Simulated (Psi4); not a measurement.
# r2SCAN/def2-TZVP run of CH4O (methanol)

Aim: the energy change on altering one bond length of CH4O (methanol) at r2SCAN/def2-TZVP, from 2 runs. Input form: a Python script.

The calculation is run with Psi4 1.11.

1 further run of the same task is left out (it didn't finish).

**Measured values to compare with.**

NIST CCCBDB quotes, for the gas: dipole moment 1.7 D.

How close the calculation comes is told below.

**1. The system as given**

The species is CH4O (6 atoms), meant as a singlet with charge 0. As SMILES, `CO`. The shape is that of a PBE0-D4/def2-TZVP optimisation.

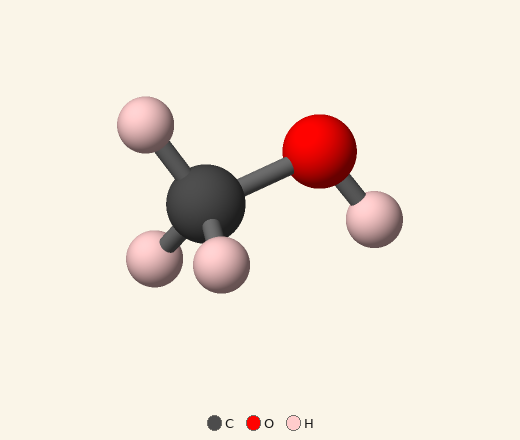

The structure, seen from a chosen angle (carbon dark grey, oxygen red, hydrogen pink).

**2. Energy and gradient at r2SCAN/def2-TZVP**

run.py

```python
import psi4

psi4.set_memory(1600000000)
psi4.set_num_threads(1)
psi4.core.set_output_file('run.log', False)

geom = psi4.geometry("""
0 1
C     -0.16705179    -0.39192920    -0.52099749
O     -0.31180481     0.59809832     1.94660688
H     -1.63404618    -1.83001078    -0.68200216
H      1.66069132    -1.29181678    -0.90555676
H     -0.51532831     1.04766416    -1.97174024
H      0.96772875     1.86799427     2.13368977
units bohr
symmetry c1
""")

psi4.set_options({
    'basis': 'def2-TZVP',
    'puream': True,
    'e_convergence': 1e-09,
    'd_convergence': 1e-08,
    'scf_type': 'pk',
    'dft_radial_points': 99,
    'dft_spherical_points': 590,
})

e, wfn = psi4.gradient("r2scan", return_wfn=True)
psi4.oeprop(wfn, "DIPOLE", "LOWDIN_CHARGES", "MULLIKEN_CHARGES", title="R2SCAN")
print('gradient / Eh bohr^-1')
print(e.np.round(6))
print(f'energy = {wfn.energy():.10f} Eh')
```

Launch:

```
python run.py
```

run.log:

```text
[...]
  Running in c1 symmetry.
[...]
  Nuclear repulsion =   40.458002640286594
[...]
  Multiplicity = 1
[...]
  Nalpha       = 9
  Nbeta        = 9
[...]
    Number of basis functions: 86
[...]
   @RKS iter   1:  -115.45189909885161   -2.22663e-01   8.86468e-03 DIIS/ADIIS
[...]
   @RKS iter  11:  -115.70284036891806   -5.96856e-13   8.38693e-10 DIIS
[...]
    Orbital Energies [Eh]
    ---------------------
    Doubly Occupied:
       1A    -18.949467     2A    -10.072109     3A     -0.985525
       4A     -0.648522     5A     -0.476996     6A     -0.405599
       7A     -0.394072     8A     -0.302943     9A     -0.239708
[...]
  @RKS Final Energy:  -115.70284036891806
   => Energetics <=
    Nuclear Repulsion Energy =             40.4580026402865940
    One-Electron Energy =                -237.3104514898306832
    Two-Electron Energy =                  96.6077159676369064
    DFT Exchange-Correlation Energy =     -15.4581074870108797
    Empirical Dispersion Energy =           0.0000000000000000
    VV10 Nonlocal Energy =                  0.0000000000000000
    Total Energy =                       -115.7028403689180607
[...]
  -Total Gradient:
     Atom            X                  Y                   Z
    ------   -----------------  -----------------  -----------------
       1       -0.000383631244     0.002043191343     0.005247322903
       2        0.003191619295     0.000327234962    -0.005814369717
       3        0.000063893609    -0.000082182479    -0.000284904061
       4       -0.000527263950     0.000251351939     0.000194039004
       5        0.000057468070    -0.000378491343     0.000484500144
       6       -0.002428170298    -0.002193423466     0.000155227655
[...]
 Multipole Moments:
 ------------------------------------------------------------------------------------
     Multipole            Electronic (a.u.)      Nuclear  (a.u.)        Total (a.u.)
 ------------------------------------------------------------------------------------
 L = 1.  Multiply by 2.5417464519 to convert [e a0] to [Debye]
 Dipole X            :         -0.2009650            0.6406786            0.4397136
 Dipole Y            :          0.6045194           -0.3895885            0.2149309
 Dipole Z            :          1.7355019           -2.1569239           -0.4214220
 Magnitude           :                                                    0.6458637
[...]
  Mulliken Charges: (a.u.)
   Center  Symbol    Alpha    Beta     Spin     Total
       1     C     3.05360  3.05360  0.00000 -0.10719
       2     O     4.23671  4.23671  0.00000 -0.47342
       3     H     0.44696  0.44696  0.00000  0.10609
       4     H     0.45714  0.45714  0.00000  0.08572
       5     H     0.45715  0.45715  0.00000  0.08569
       6     H     0.34845  0.34845  0.00000  0.30311
   Total alpha =  9.00000, Total beta =  9.00000, Total charge =  0.00000
  Lowdin Charges: (a.u.)
   Center  Symbol    Alpha    Beta     Spin     Total
[...]
```

Standard output:

```text
gradient / Eh bohr^-1
[[-3.840e-04  2.043e-03  5.247e-03]
 [ 3.192e-03  3.270e-04 -5.814e-03]
 [ 6.400e-05 -8.200e-05 -2.850e-04]
 [-5.270e-04  2.510e-04  1.940e-04]
 [ 5.700e-05 -3.780e-04  4.850e-04]
 [-2.428e-03 -2.193e-03  1.550e-04]]
energy = -115.7028403689 Eh
```

Run time: 89 s. Hardware: 1 thread of Intel Xeon Platinum 8259CL at 2.50GHz (Skylake/Cascade Lake), shared host; peak memory 0.98 GiB.

**3. The distorted shape: the energy at r2SCAN/def2-TZVP**

run.py

```python
import psi4

psi4.set_memory('1600 MB')
psi4.set_num_threads(1)
psi4.core.set_output_file('run.log', False)

mol = psi4.geometry("""
0 1
C     -0.291520    -0.408990    -0.305399
O     -0.368120     0.114910     1.000401
H     -1.067820    -1.169990    -0.390599
H      0.675680    -0.885190    -0.508899
H     -0.475820     0.352810    -1.073099
H      0.512100     0.988500     1.129100
units angstrom
symmetry c1
""")

psi4.set_options({
    'basis': 'def2-TZVP',
    'puream': True,
    'e_convergence': 1e-09,
    'd_convergence': 1e-08,
    'scf_type': 'pk',
    'dft_radial_points': 99,
    'dft_spherical_points': 590,
})

result, w = psi4.energy('R2SCAN', molecule=mol, return_wfn=True)
print(f'R2SCAN energy: {result:.10f} Eh')
```

Launch:

```
python run.py
```

run.log:

```text
[...]
  Running in c1 symmetry.
[...]
  Nuclear repulsion =   39.232308465703966
[...]
  Multiplicity = 1
[...]
  Nalpha       = 9
  Nbeta        = 9
[...]
    Number of basis functions: 86
[...]
   @RKS iter   1:  -115.38056296219311   -2.57063e-01   8.98852e-03 DIIS/ADIIS
[...]
   @RKS iter  11:  -115.66131312972394   -8.81073e-13   2.36816e-09 DIIS
[...]
    Orbital Energies [Eh]
    ---------------------
    Doubly Occupied:
       1A    -18.967826     2A    -10.070528     3A     -0.950933
       4A     -0.630266     5A     -0.448862     6A     -0.402658
       7A     -0.388290     8A     -0.296032     9A     -0.232644
[...]
  @RKS Final Energy:  -115.66131312972394
   => Energetics <=
    Nuclear Repulsion Energy =             39.2323084657039658
    One-Electron Energy =                -235.0174166593883172
    Two-Electron Energy =                  95.4725931403571479
    DFT Exchange-Correlation Energy =     -15.3487980763967329
    Empirical Dispersion Energy =           0.0000000000000000
    VV10 Nonlocal Energy =                  0.0000000000000000
    Total Energy =                       -115.6613131297239363
[...]
 Multipole Moments:
 ------------------------------------------------------------------------------------
     Multipole            Electronic (a.u.)      Nuclear  (a.u.)        Total (a.u.)
 ------------------------------------------------------------------------------------
 L = 1.  Multiply by 2.5417464519 to convert [e a0] to [Debye]
 Dipole X            :         -0.3474814            0.8070977            0.4596163
 Dipole Y            :          0.4566064           -0.2244229            0.2321834
 Dipole Z            :          1.7087627           -2.1325911           -0.4238283
 Magnitude           :                                                    0.6669234
[...]
```

Standard output:

```text
R2SCAN energy: -115.6613131297 Eh
```

Wall time 61 s (1 thread of Intel Xeon Platinum 8259CL at 2.50GHz (Skylake/Cascade Lake), shared host); peak memory 0.98 GiB.

**4. Summary of results**

Level: r2SCAN/def2-TZVP.

```
                                                         quantity          value
                                        first shape: total energy  -115.70284 Eh
                                       first shape: dipole moment         1.64 D
                                         first shape: HOMO energy       -6.52 eV
                                         first shape: LUMO energy        1.08 eV
                                       first shape: HOMO–LUMO gap        7.60 eV
                            first shape: largest force on an atom     0.341 eV/Å
                                    distorted shape: total energy  -115.66131 Eh
                                   distorted shape: dipole moment         1.70 D
                                     distorted shape: HOMO energy       -6.33 eV
                                     distorted shape: LUMO energy       -1.06 eV
                                   distorted shape: HOMO–LUMO gap        5.27 eV
energy change with the O2–H6 bond stretched from 0.959 to 1.247 Å       1.130 eV
```

What this shows: With the O2–H6 bond stretched from 0.959 to 1.247 Å the energy rises by 1.13 eV (109 kJ/mol). The first shape isn't relaxed at this level, so the change isn't measured from a minimum. The largest force (first shape) is 0.34 eV/Å: the shape isn't a stationary point for this species at this level. The measured dipole moment is 1.70 D (NIST CCCBDB); the computed value is 0.06 D (3 %) too low.
